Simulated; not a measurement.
## λ, α²F and ρ(T) of GeRh (Pnma)

Question: is the lattice of GeRh (Pnma) stable, and if so, what are its coupling constant and resistivity?

Calculated with an electronic-structure code; DFT PBEsol, scalar-relativistic, plane waves, PAW; PAW set soft_1.

The experiments to compare with:

“Strong Electron-Phonon Coupling Superconductivity Induced by a Low-lying Phonon in IrGe” (2018, arxiv:1803.07238) reports for RhGe, by low-temperature specific heat fit below 6 K (polycrystalline, solid-state reaction): Sommerfeld coefficient γ (normal-state electronic coefficient, per mol formula unit) 3.55 mJ/(mol K²).

### 1. Set-up

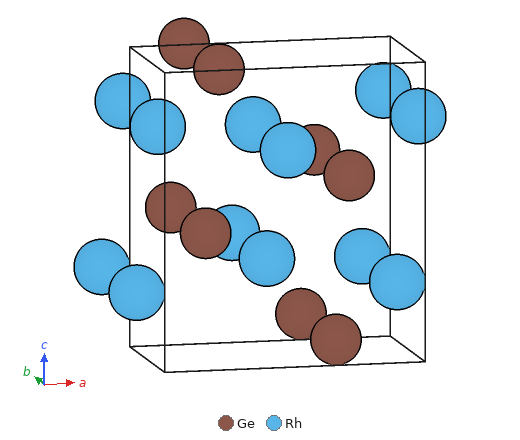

The cell as given, slightly off an axis (germanium brown, rhodium blue). 1×2×1 cells are drawn. Some periodic images of atoms are drawn too.

### 2. Relaxing cell and atoms

The structure is brought to rest under this functional.

Contents of input.yaml:

```yaml
crystal:
  lattice:
    - [5.7, 0.0, 0.0]
    - [0.0, 3.25, 0.0]
    - [0.0, 0.0, 6.48]
  atoms:
    - { symbol: Ge, position: [0.809, 0.75, 0.564] }
    - { symbol: Ge, position: [0.191, 0.25, 0.436] }
    - { symbol: Ge, position: [0.691, 0.25, 0.064] }
    - { symbol: Ge, position: [0.309, 0.75, 0.936] }
    - { symbol: Rh, position: [0.993, 0.75, 0.202] }
    - { symbol: Rh, position: [0.007, 0.25, 0.798] }
    - { symbol: Rh, position: [0.507, 0.25, 0.702] }
    - { symbol: Rh, position: [0.493, 0.75, 0.298] }
kpoints:
  mp_grid: { grid: [6, 8, 4] }
hamiltonian:
  xc: pbesol
  pseudopotentials: { kind: paw, paw: { folder: soft_1 }, xc_functional: pbe }
scf:
  occupations: { method: gaussian, width: 0.1 }
output:
  forces: true
  stress: true
  eigenvalues: true
relax:
  adjacent_minimum: "off"
  f_tol: 0.005
  max_steps: 80
  cell: { stress_tol: 0.05 }
```

Run with:

```sh
$ dft run input.yaml --threads 8 --pin off --max-ram 20480MiB --backend cpu --events-out ev --progress --plain --runs-dir out
```

Numbers of over 12 decimals in the logs are rounded to 6 here.

Output:

```text
Engine: dft, aarch64-unknown-linux-gnu
Pseudopotentials: kind: paw
Pseudopotential: Ge, paw, valence charge 14, recommended cutoff 420 eV (normal), soft_1/Ge.paw
Pseudopotential: Rh, paw, valence charge 17, recommended cutoff 420 eV (normal), soft_1/Rh.paw
Functional definition: PBEsol
  exchange = pbesol_x
  correlation = pbesol_c
Crystal: 8 atoms, lattice volume = 120.042 Å³
Basis set: ecut = 420 eV, 2353 PW (Γ), exchange–correlation on 80×48×90 points (8 copies of the dense FFT grid, shifted against one another)
Bands: 75, of which v1, the nominal top of the filled ones, is band 62 counted from 1 (61 counted from 0)
Symmetry: 8 space group operations
Space group: Pnma (ITA 62), of the structure as read, at distance tolerance 4.9e-5 Å
k-points: 60 of 192
Non-local potential: Ge, projectors of the file, l = 0: 2, l = 1: 2, l = 2: 3, l = 3: 1
Non-local potential: Rh, projectors of the file, l = 0: 3, l = 1: 2, l = 2: 2, l = 3: 1
PAW form: soft (Blöchl's): semilocal exchange-correlation on the pseudo side does not see the compensation charge
PAW frozen core: Ge, regenerated for the run's functional, and the local potential with it (the file was generated under x = pbe(κ = 0.804, μ = 0.219515), c = pbe(β = 0.066725))
PAW frozen core: Rh, regenerated for the run's functional, and the local potential with it (the file was generated under x = pbe(κ = 0.804, μ = 0.219515), c = pbe(β = 0.066725))
PAW one-centre angular grid: Ge, 590 points (default); XC on 64 Gauss nodes
PAW one-centre angular grid: Rh, 590 points (default); XC on 64 Gauss nodes
Initial density: superposition of atomic densities (chi_scale 0.1, normalization cell, long waves kept (reshape's long-wave potential 0.00 eV rms))
Initial wavefunctions: pseudopotential atomic-orbital guess
Functional: x = pbesol(κ = 0.804, μ = 0.123457), c = pbesol(β = 0.046)
SCF iter   1: F=—  HF=-42377.751959 eV  |F-HF|=—  |Δ(HF+E_count)|=         —  Δρ=1.18e-1  dr2=2.02e1  ethr=3.10e-3  ⟨swp⟩=5.2  Hψ=14521  notcnv=0  defer=47
preconditioner: auto → Kerker (q_TF=auto, 2.743 Å⁻¹)  [metal: Δε(μ)=0.004 eV  Ē_g=17.432 eV  σ=0.100 eV  W_gap=0.02  n_scr=42 (ndim 8)  ℏωp=32.5 eV  f_vac=0.000  D(μ)=6.21/eV (n_scr^D=60)]
SCF iter   2: F=—  HF=-42374.659140 eV  |F-HF|=—  |Δ(HF+E_count)|=    3.09e0  Δρ=5.46e-2  dr2=4.48e0  ethr=3.10e-3  ⟨swp⟩=2.0  Hψ=6725  notcnv=0  defer=365
SCF iter   3: F=—  HF=-42373.869358 eV  |F-HF|=—  |Δ(HF+E_count)|=   7.90e-1  Δρ=9.27e-3  dr2=6.51e-2  ethr=3.10e-3  ⟨swp⟩=2.0  Hψ=5764  notcnv=0  defer=365
SCF iter   4: F=—  HF=-42373.863889 eV  |F-HF|=—  |Δ(HF+E_count)|=   5.47e-3  Δρ=2.01e-3  dr2=5.20e-3  ethr=5.25e-5  ⟨swp⟩=2.1  Hψ=9122  notcnv=0  defer=359
SCF iter   5: F=—  HF=-42373.859438 eV  |F-HF|=—  |Δ(HF+E_count)|=   4.45e-3  Δρ=9.81e-4  dr2=1.79e-3  ethr=4.19e-6  ⟨swp⟩=2.1  Hψ=5915  notcnv=0  defer=359
SCF iter   6: F=—  HF=-42373.859093 eV  |F-HF|=—  |Δ(HF+E_count)|=   3.45e-4  Δρ=3.92e-4  dr2=1.87e-4  ethr=1.44e-6  ⟨swp⟩=2.0  Hψ=6907  notcnv=0  defer=359
SCF iter   7: F=—  HF=-42373.859049 eV  |F-HF|=—  |Δ(HF+E_count)|=   4.41e-5  Δρ=8.17e-5  dr2=9.73e-6  ethr=1.51e-7  ⟨swp⟩=2.0  Hψ=5626  notcnv=0  defer=359
SCF iter   8: F=—  HF=-42373.859020 eV  |F-HF|=—  |Δ(HF+E_count)|=   2.90e-5  Δρ=2.18e-5  dr2=7.20e-7  ethr=7.85e-9  ⟨swp⟩=2.0  Hψ=5584  notcnv=0  defer=359
SCF iter   9: F=-42373.859020 eV  HF=-42373.859020 eV  |F-HF|=4.45e-9  |Δ(HF+E_count)|=   6.19e-8  Δρ=4.72e-6  dr2=2.35e-8  ethr=8.06e-11  ⟨swp⟩=9.7  Hψ=18123  notcnv=0
SCF 1 converged in 9 iterations: F = -42373.859020 eV  dr2 = 2.35e-8
  greatest PAW one-centre occupation: 0.999 electrons in one spin orbital (limit 2), on the Rh atom at site 7 (counted from 0), in its partial waves of l = 0
relax step   1: F+E_penalty+E_count = -42373.85901953 eV  Δ(F+E_penalty+E_count) = +0.000e0 eV  max|allowed force component| = 1.006e-1 eV/Å  Δτ_max = 0.0000 Å  P = -2.445 GPa  Ω = 120.042 Å³  (9 SCF iters, dr2 threshold 1.00e-7 eV, accepted)
Crystal: 8 atoms, lattice volume = 118.279 Å³
Basis set: ecut = 420 eV, 2313 PW (Γ), exchange–correlation on 80×48×90 points (8 copies of the dense FFT grid, shifted against one another)
Initial density: handed on by an earlier stage of this run
Initial wavefunctions: those handed on with the density
iter 1 solved again at ethr=5.09e-6 eV; its pass at ethr=3.10e-3 eV (dr2=6.31e-3 eV) is discarded
SCF iter   1: F=—  HF=-42373.886114 eV  |F-HF|=—  |Δ(HF+E_count)|=         —  Δρ=2.41e-3  dr2=3.99e-3  ethr=5.09e-6  ⟨swp⟩=2.0  Hψ=19512  notcnv=0
preconditioner: auto → Kerker (q_TF=auto, 2.750 Å⁻¹)  [metal: Δε(μ)=0.032 eV  Ē_g=17.275 eV  σ=0.100 eV  W_gap=0.18  n_scr=42 (ndim 8)  ℏωp=32.7 eV  f_vac=0.000  D(μ)=4.34/eV (n_scr^D=38)]
SCF iter   2: F=—  HF=-42373.885626 eV  |F-HF|=—  |Δ(HF+E_count)|=   4.88e-4  Δρ=1.33e-3  dr2=1.16e-3  ethr=3.22e-6  ⟨swp⟩=1.0  Hψ=4500  notcnv=0
SCF iter   3: F=—  HF=-42373.885454 eV  |F-HF|=—  |Δ(HF+E_count)|=   1.72e-4  Δρ=2.29e-4  dr2=6.44e-5  ethr=9.34e-7  ⟨swp⟩=2.6  Hψ=7348  notcnv=0
SCF iter   4: F=—  HF=-42373.885414 eV  |F-HF|=—  |Δ(HF+E_count)|=   4.00e-5  Δρ=8.73e-5  dr2=9.73e-6  ethr=5.19e-8  ⟨swp⟩=2.0  Hψ=6794  notcnv=0
SCF iter   5: F=—  HF=-42373.885411 eV  |F-HF|=—  |Δ(HF+E_count)|=   3.25e-6  Δρ=3.73e-5  dr2=1.70e-6  ethr=7.84e-9  ⟨swp⟩=2.1  Hψ=6413  notcnv=0
SCF iter   6: F=-42373.885410 eV  HF=-42373.885410 eV  |F-HF|=2.53e-8  |Δ(HF+E_count)|=   2.65e-7  Δρ=8.96e-6  dr2=1.03e-7  ethr=6.45e-10  ⟨swp⟩=5.2  Hψ=16844  notcnv=0
SCF 2 converged in 6 iterations: F = -42373.885410 eV  dr2 = 1.03e-7
relax step   2: F+E_penalty+E_count = -42373.88541040 eV  Δ(F+E_penalty+E_count) = -2.639e-2 eV  max|allowed force component| = 3.341e-2 eV/Å  Δτ_max = 0.0063 Å  P = +0.823 GPa  Ω = 118.279 Å³  energy of the carried Pulay correction = +1.023e-3 eV  (6 SCF iters, dr2 threshold 8.00e-7 eV, accepted)
Crystal: 8 atoms, lattice volume = 118.867 Å³
Basis set: ecut = 420 eV, 2305 PW (Γ), exchange–correlation on 80×48×90 points (8 copies of the dense FFT grid, shifted against one another)
iter 1 solved again at ethr=1.83e-6 eV; its pass at ethr=3.10e-3 eV (dr2=2.27e-3 eV) is discarded
SCF iter   1: F=—  HF=-42373.891848 eV  |F-HF|=—  |Δ(HF+E_count)|=         —  Δρ=1.93e-3  dr2=2.65e-3  ethr=1.83e-6  ⟨swp⟩=2.0  Hψ=22006  notcnv=0
preconditioner: auto → Kerker (q_TF=auto, 2.748 Å⁻¹)  [metal: Δε(μ)=0.002 eV  Ē_g=17.238 eV  σ=0.100 eV  W_gap=0.01  n_scr=42 (ndim 8)  ℏωp=32.7 eV  f_vac=0.000  D(μ)=3.68/eV (n_scr^D=26)]
SCF iter   2: F=—  HF=-42373.891472 eV  |F-HF|=—  |Δ(HF+E_count)|=   3.75e-4  Δρ=1.02e-3  dr2=8.01e-4  ethr=1.83e-6  ⟨swp⟩=1.0  Hψ=4500  notcnv=0
SCF iter   3: F=—  HF=-42373.891352 eV  |F-HF|=—  |Δ(HF+E_count)|=   1.21e-4  Δρ=1.51e-4  dr2=2.50e-5  ethr=6.46e-7  ⟨swp⟩=2.9  Hψ=7446  notcnv=0
SCF iter   4: F=—  HF=-42373.891341 eV  |F-HF|=—  |Δ(HF+E_count)|=   1.08e-5  Δρ=5.14e-5  dr2=2.60e-6  ethr=2.01e-8  ⟨swp⟩=2.0  Hψ=6874  notcnv=0
iter 5 did not close the SCF: its close was put off for the readings that it lacked (scf_convergence_deferred on its scf_iter line)
SCF iter   5: F=-42373.891337 eV  HF=-42373.891338 eV  |F-HF|=2.46e-7  |Δ(HF+E_count)|=   3.04e-6  Δρ=1.66e-5  dr2=4.28e-7  ethr=2.10e-9  ⟨swp⟩=2.0  Hψ=6684  notcnv=0
SCF iter   6: F=-42373.891338 eV  HF=-42373.891338 eV  |F-HF|=1.22e-8  |Δ(HF+E_count)|=   4.91e-8  Δρ=6.46e-6  dr2=5.09e-8  ethr=3.45e-10  ⟨swp⟩=2.1  Hψ=15631  notcnv=0
SCF 3 converged in 6 iterations: F = -42373.891338 eV  dr2 = 5.09e-8
  greatest PAW one-centre occupation: 0.999 electrons in one spin orbital (limit 2), on the Rh atom at site 5 (counted from 0), in its partial waves of l = 0
relax step   3: F+E_penalty+E_count = -42373.89133776 eV  Δ(F+E_penalty+E_count) = -5.927e-3 eV  max|allowed force component| = 3.349e-2 eV/Å  Δτ_max = 0.0104 Å  P = +0.244 GPa  Ω = 118.867 Å³  energy of the carried Pulay correction = +6.800e-4 eV  (6 SCF iters, dr2 threshold 8.00e-7 eV, accepted)
[...]
relax step   4: F+E_penalty+E_count = -42373.89193056 eV  Δ(F+E_penalty+E_count) = -5.928e-4 eV  max|allowed force component| = 2.926e-2 eV/Å  Δτ_max = 0.0149 Å  P = +0.051 GPa  Ω = 119.139 Å³  energy of the carried Pulay correction = +5.222e-4 eV  (6 SCF iters, dr2 threshold 2.89e-7 eV, accepted)
[...]
relax step   5: F+E_penalty+E_count = -42373.89235204 eV  Δ(F+E_penalty+E_count) = -4.215e-4 eV  max|allowed force component| = 1.864e-2 eV/Å  Δτ_max = 0.0059 Å  P = +0.042 GPa  Ω = 119.134 Å³  energy of the carried Pulay correction = +5.249e-4 eV  (6 SCF iters, dr2 threshold 5.35e-8 eV, accepted)
[...]
relax step   6: F+E_penalty+E_count = -42373.89240647 eV  Δ(F+E_penalty+E_count) = -5.443e-5 eV  max|allowed force component| = 2.897e-3 eV/Å  Δτ_max = 0.0017 Å  P = -0.005 GPa  Ω = 119.142 Å³  energy of the carried Pulay correction = +5.205e-4 eV  (6 SCF iters, dr2 threshold 2.17e-8 eV, accepted)
Initial wavefunctions: pseudopotential atomic-orbital guess (no wavefunctions were taken with the density)
iter 1 solved again at ethr=1.10e-7 eV; its pass at ethr=3.10e-3 eV (dr2=1.36e-4 eV) is discarded
SCF iter   1: F=—  HF=-42373.890750 eV  |F-HF|=—  |Δ(HF+E_count)|=         —  Δρ=8.75e-4  dr2=1.93e-5  ethr=1.10e-7  ⟨swp⟩=3.0  Hψ=25100  notcnv=0
preconditioner: auto → Kerker (q_TF=auto, 2.747 Å⁻¹)  [metal: Δε(μ)=0.012 eV  Ē_g=17.227 eV  σ=0.100 eV  W_gap=0.07  n_scr=42 (ndim 8)  ℏωp=32.6 eV  f_vac=0.000  D(μ)=3.48/eV (n_scr^D=26)]
SCF iter   2: F=—  HF=-42373.891693 eV  |F-HF|=—  |Δ(HF+E_count)|=   9.43e-4  Δρ=4.45e-4  dr2=4.96e-6  ethr=1.56e-8  ⟨swp⟩=1.0  Hψ=4503  notcnv=0
SCF iter   3: F=—  HF=-42373.891923 eV  |F-HF|=—  |Δ(HF+E_count)|=   2.30e-4  Δρ=5.19e-6  dr2=7.99e-9  ethr=4.00e-9  ⟨swp⟩=1.0  Hψ=4500  notcnv=0
SCF iter   4: F=—  HF=-42373.891923 eV  |F-HF|=—  |Δ(HF+E_count)|=   9.77e-9  Δρ=1.09e-6  dr2=1.08e-9  ethr=6.45e-12  ⟨swp⟩=2.0  Hψ=7993  notcnv=0
SCF iter   5: F=—  HF=-42373.891923 eV  |F-HF|=—  |Δ(HF+E_count)|=  4.44e-10  Δρ=5.21e-7  dr2=2.27e-10  ethr=1.00e-12  ⟨swp⟩=2.0  Hψ=5925  notcnv=0
SCF iter   6: F=-42373.891923 eV  HF=-42373.891923 eV  |F-HF|=7.28e-12  |Δ(HF+E_count)|=  7.28e-12  Δρ=1.05e-7  dr2=1.72e-11  ethr=1.00e-12  ⟨swp⟩=4.2  Hψ=13874  notcnv=0
SCF 7 converged in 6 iterations: F = -42373.891923 eV  dr2 = 1.72e-11
relax step   7: F+E_penalty+E_count = -42373.89192282 eV  Δ(F+E_penalty+E_count) = +4.837e-4 eV  max|allowed force component| = 2.940e-3 eV/Å  Δτ_max = 0.0000 Å  P = -0.003 GPa  Ω = 119.142 Å³  stress off target by 9.78e-3 GPa  SCF on the basis re-selected at this cell (its energy is not comparable with the rows above)  (6 SCF iters)
basis re-selected at this cell: Δ(F+E_penalty+E_count) = +4.837e-4 eV, ΔP = +0.002 GPa vs the last step (what re-selecting the basis moved, of the pressure what is left beyond the Pulay correction that the steps carried, after the strain that the cell walked since its last selection, with what the two solves' SCF thresholds leave and, on support functions, any second-order correction that the steps lacked; it is no m [...]
SCF converged after 6 iterations
Free energy (F): -42373.891923 eV
Harris-Foulkes:  -42373.891923 eV  (|F-HF|=7.28e-12)
Internal energy: -42373.874542 eV  (E = F + TS)
E sigma→0 (E₀):  -42373.883232 eV
Entropy (-TS):   -0.017381 eV (-2.173 meV/atom)
Fermi energy:    16.969804 eV
--- Per-component energies (eV) ---
  E_band       = -795.518672
  E_kinetic    = 2533.541429
  E_local      = -13823.264552  (includes V_loc(G=0)·N_el)
  E_nonlocal   = 2087.111079
  E_hartree    = 6009.739611
  E_xc         = -1091.950630
  E_vxc        = -1278.283707  (∫ρ·V_xc dr)
  E_paw        = -22057.088098  (= ΣΔE_a)
  E_vpaw       = -2334.103109  (= ΣTr[D̂ρ^β])
  E_aug_tail   = 0.000653  (compensation charges beyond the density's cutoff)
  E_ewald      = -16036.740588
  E_core_change = 4.776553  (= ΣΔE_core)
  E_smearing   = -0.017381  (= −TS)
  E_closure    = 0.000000  (closes the sum)
  Σ components = -42373.891923   (vs F -42373.891923, Δ=0.00e0)
--- Forces (eV/Å), atoms counted from 1 ---
  atom   1  Ge    -0.00293999     0.00000000     0.00231372
  atom   2  Ge     0.00293999     0.00000000    -0.00231372
  atom   3  Ge     0.00293999     0.00000000     0.00231372
  atom   4  Ge    -0.00293999     0.00000000    -0.00231372
  atom   5  Rh    -0.00230659    -0.00000000     0.00165912
  atom   6  Rh     0.00230659     0.00000000    -0.00165912
  atom   7  Rh     0.00230659     0.00000000     0.00165912
  atom   8  Rh    -0.00230659     0.00000000    -0.00165912
  max |Σ_I F_I| component: 2.60e-18 eV/Å
--- Stress (GPa, compression-positive) ---
        0.001993       0.000000       0.000000
        0.000000      -0.000401       0.000000
        0.000000       0.000000      -0.009782
  P = ⅓ Tr σ = -0.0027 GPa (-0.027 kbar)
--- Band table (eV; the first three rows and the last of 60) ---
  k-point 0: bands = [... 58 lower, 15.7514, 15.9243, 16.0176, 16.7064, 17.5262, 18.1805, 19.3743, 19.6120, ... 9 higher]
  k-point 1: bands = [... 58 lower, 15.8658, 15.9879, 15.9959, 16.2852, 17.6888, 18.8920, 19.2852, 19.7853, ... 9 higher]
  k-point 2: bands = [... 58 lower, 15.9109, 15.9109, 16.1120, 16.1120, 18.2632, 18.2632, 20.2352, 20.2352, ... 9 higher]
  k-point 59: bands = [... 58 lower, 15.7322, 15.7322, 16.6894, 16.6894, 16.6894, 16.6894, 20.5942, 20.5942, ... 9 higher]
--- Relaxed structure (6 steps of the walk, 6 accepted, 1 SCFs on fresh bases) ---
  F+E_penalty+E_count = -42373.89192282 eV   max|allowed force component| = 2.940e-3 eV/Å   (the final SCF, on the basis selected at the relaxed cell)
  cell:  # Å, volume = 119.1417 Å³
    - [5.633141, 0.0, 0.0]
    - [0.0, 3.321963, 0.0]
    - [0.0, 0.0, 6.366760]
  atoms:
    - { symbol: Ge, position: [0.808123, 0.75, 0.567271] }
    - { symbol: Ge, position: [0.191877, 0.25, 0.432729] }
    - { symbol: Ge, position: [0.691877, 0.25, 0.067271] }
    - { symbol: Ge, position: [0.308123, 0.75, 0.932729] }
    - { symbol: Rh, position: [0.993996, 0.75, 0.201988] }
    - { symbol: Rh, position: [0.00600395, 0.25, 0.798012] }
    - { symbol: Rh, position: [0.506004, 0.25, 0.701988] }
    - { symbol: Rh, position: [0.493996, 0.75, 0.298012] }
```

Elapsed: 34 s, on 8 threads of Arm Neoverse V1, shared host; peak memory 0.96 GiB; 4.4 min of CPU time.

Step by step:

| step | energy less that of the first step (eV) | largest force component (eV/Å) | pressure (GPa) | volume (Å³) |
| --- | --- | --- | --- | --- |
| 1 | 0.0000 | 0.1006 | -2.45 | 120.04 |
| 2 | -0.0264 | 0.0334 | 0.82 | 118.28 |
| 3 | -0.0323 | 0.0335 | 0.24 | 118.87 |
| 4 | -0.0329 | 0.0293 | 0.05 | 119.14 |
| 5 | -0.0333 | 0.0186 | 0.04 | 119.13 |
| 6 | -0.0334 | 0.0029 | 0.00 | 119.14 |
| 7* | -0.0329 | 0.0029 | 0.00 | 119.14 |

Relaxation steps marked * repeat the geometry before them on a plane-wave basis chosen anew for their cell, so energy and pressure can jump there.

Forces are held to the 8 operations that the run works with; a distortion that breaks them can't arise in this run.

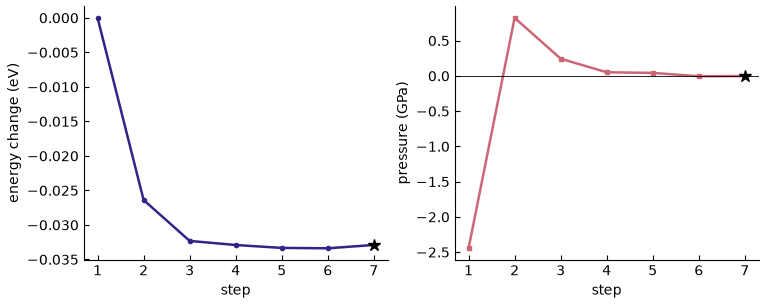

Energy and pressure along the relaxation. Stars mark steps on a basis chosen anew.

| conventional cell, symmetrised | before | after | change |
| --- | --- | --- | --- |
| a (Å) | 5.700 | 5.633 | -1.2 % |
| b (Å) | 3.250 | 3.322 | +2.2 % |
| c (Å) | 6.480 | 6.367 | -1.7 % |
| volume (Å³/atom) | 15.01 | 14.89 | -0.7 % |

The atoms that moved most (Å, as changes of fractional coordinates times the final cell):

| atom | dx | dy | dz | length |
| --- | --- | --- | --- | --- |
| Ge3 | 0.005 | 0.000 | 0.021 | 0.021 |
| Ge2 | 0.005 | 0.000 | -0.021 | 0.021 |
| Ge1 | -0.005 | 0.000 | 0.021 | 0.021 |
| Ge4 | -0.005 | 0.000 | -0.021 | 0.021 |
| Rh7 | -0.006 | 0.000 | 0.000 | 0.006 |
| Rh8 | 0.006 | 0.000 | 0.000 | 0.006 |
| Rh6 | -0.006 | 0.000 | 0.000 | 0.006 |
| Rh5 | 0.006 | 0.000 | 0.000 | 0.006 |

The relaxed structure:

```cif
data_structure
_symmetry_space_group_name_H-M 'P 1'
_symmetry_Int_Tables_number 1
_cell_length_a 5.6331
_cell_length_b 3.3220
_cell_length_c 6.3668
_cell_angle_alpha 90.000
_cell_angle_beta 90.000
_cell_angle_gamma 90.000
_cell_volume 119.14
loop_
_atom_site_label
_atom_site_type_symbol
_atom_site_fract_x
_atom_site_fract_y
_atom_site_fract_z
_atom_site_occupancy
Ge1 Ge 0.80812 0.75000 0.56727 1
Ge2 Ge 0.19188 0.25000 0.43273 1
Ge3 Ge 0.69188 0.25000 0.06727 1
Ge4 Ge 0.30812 0.75000 0.93273 1
Rh5 Rh 0.99400 0.75000 0.20199 1
Rh6 Rh 0.00600 0.25000 0.79801 1
Rh7 Rh 0.50600 0.25000 0.70199 1
Rh8 Rh 0.49400 0.75000 0.29801 1
```

This step gave:

```yaml
pressure: -0.002730 GPa
volume_per_atom: 14.89 Å³/atom
metallic_on_mesh: yes
gap_on_the_k_mesh: 0 eV
```

The largest force is now 0.0029 eV/Å and the largest stress component 0.0098 GPa.

### 3. Tight relaxation

Residual forces and stress shift phonon frequencies, so the cell is relaxed again, with tight thresholds and the mesh and smearing of this input.

Contents of input.yaml:

```yaml
crystal:
  lattice:
    - [5.6331411078, 0.0, 0.0]
    - [0.0, 3.321963036, 0.0]
    - [0.0, 0.0, 6.3667598901]
  atoms:
    - { symbol: Ge, position: [0.808123054, 0.75, 0.5672713529] }
    - { symbol: Ge, position: [0.191876946, 0.25, 0.4327286471] }
    - { symbol: Ge, position: [0.691876946, 0.25, 0.0672713529] }
    - { symbol: Ge, position: [0.308123054, 0.75, 0.9327286471] }
    - { symbol: Rh, position: [0.9939960464, 0.75, 0.2019876972] }
    - { symbol: Rh, position: [0.0060039536, 0.25, 0.7980123028] }
    - { symbol: Rh, position: [0.5060039536, 0.25, 0.7019876972] }
    - { symbol: Rh, position: [0.4939960464, 0.75, 0.2980123028] }
kpoints:
  mp_grid: { grid: [6, 8, 4] }
hamiltonian:
  xc: pbesol
  pseudopotentials: { kind: paw, paw: { folder: soft_1 }, xc_functional: pbe }
scf:
  occupations: { method: methfessel_paxton, width: 0.2 }
output:
  forces: true
  stress: true
  eigenvalues: true
relax:
  adjacent_minimum: "off"
  f_tol: 0.001
  max_steps: 60
  cell: { stress_tol: 0.01 }
```

Output:

```text
[the first part of the log is left out]
  atom   2  Ge     0.00000655    -0.00000000     0.00000549
  atom   3  Ge     0.00000655     0.00000000    -0.00000549
  atom   4  Ge    -0.00000655    -0.00000000     0.00000549
  atom   5  Rh     0.00010722     0.00000000    -0.00011239
  atom   6  Rh    -0.00010722    -0.00000000     0.00011239
  atom   7  Rh    -0.00010722     0.00000000    -0.00011239
  atom   8  Rh     0.00010722     0.00000000     0.00011239
  max |Σ_I F_I| component: 1.73e-18 eV/Å
--- Stress (GPa, compression-positive) ---
[...]
cell:  # Å, volume = 119.1733 Å³
    - [5.630578, 0, 0]
    - [0, 3.326588, 0]
    - [0, 0, 6.362489]
  atoms:
    - { symbol: Ge, position: [0.808030, 0.750000, 0.567545] }
    - { symbol: Ge, position: [0.191970, 0.25, 0.432455] }
    - { symbol: Ge, position: [0.691970, 0.25, 0.067545] }
    - { symbol: Ge, position: [0.308030, 0.750000, 0.932455] }
    - { symbol: Rh, position: [0.993919, 0.750000, 0.202164] }
    - { symbol: Rh, position: [0.00608129, 0.25, 0.797836] }
    - { symbol: Rh, position: [0.506081, 0.25, 0.702164] }
    - { symbol: Rh, position: [0.493919, 0.750000, 0.297836] }
[key lines of the parts left out:]
P = ⅓ Tr σ = -0.0031 GPa (-0.031 kbar)
```

Wall time 24 s (8 threads); peak memory 0.96 GiB.

Relaxation path:

| step | energy less that of the first step (eV) | largest force component (eV/Å) | pressure (GPa) | volume (Å³) |
| --- | --- | --- | --- | --- |
| 1 | 0.0000 | 0.0105 | -0.02 | 119.14 |
| 2 | -0.0001 | 0.0030 | -0.01 | 119.16 |
| 3 | -0.0001 | 0.0009 | 0.00 | 119.17 |
| 4 | -0.0001 | 0.0001 | 0.00 | 119.17 |
| 5 | -0.0001 | 0.0001 | 0.00 | 119.17 |

The log counts 1 steps on a newly chosen plane-wave basis, not all of them marked here; energy and pressure can jump at such steps.

| conventional cell, symmetrised | before | after | change |
| --- | --- | --- | --- |
| a (Å) | 5.633 | 5.631 | -0.0 % |
| b (Å) | 3.322 | 3.327 | +0.1 % |
| c (Å) | 6.367 | 6.362 | -0.1 % |
| volume (Å³/atom) | 14.89 | 14.90 | +0.0 % |

This step gave:

| Item | Value |
| --- | --- |
| pressure | -0.003147 GPa |
| volume per atom | 14.90 Å³/atom |

The largest force is now 1.1e-4 eV/Å and the largest stress component 0.0082 GPa, small enough for phonons.

(Continued in part 2 of 3.)

[Logs are printed without paths, hosts, clocks, repeated set-up lines and the standing remarks that a program may print on its own settings, such as how far it seeks lower states.]

[Hosts, paths, dates, database ids (printed as entryN), source tags and the programs' standing remarks are cut or masked in the printed files.]
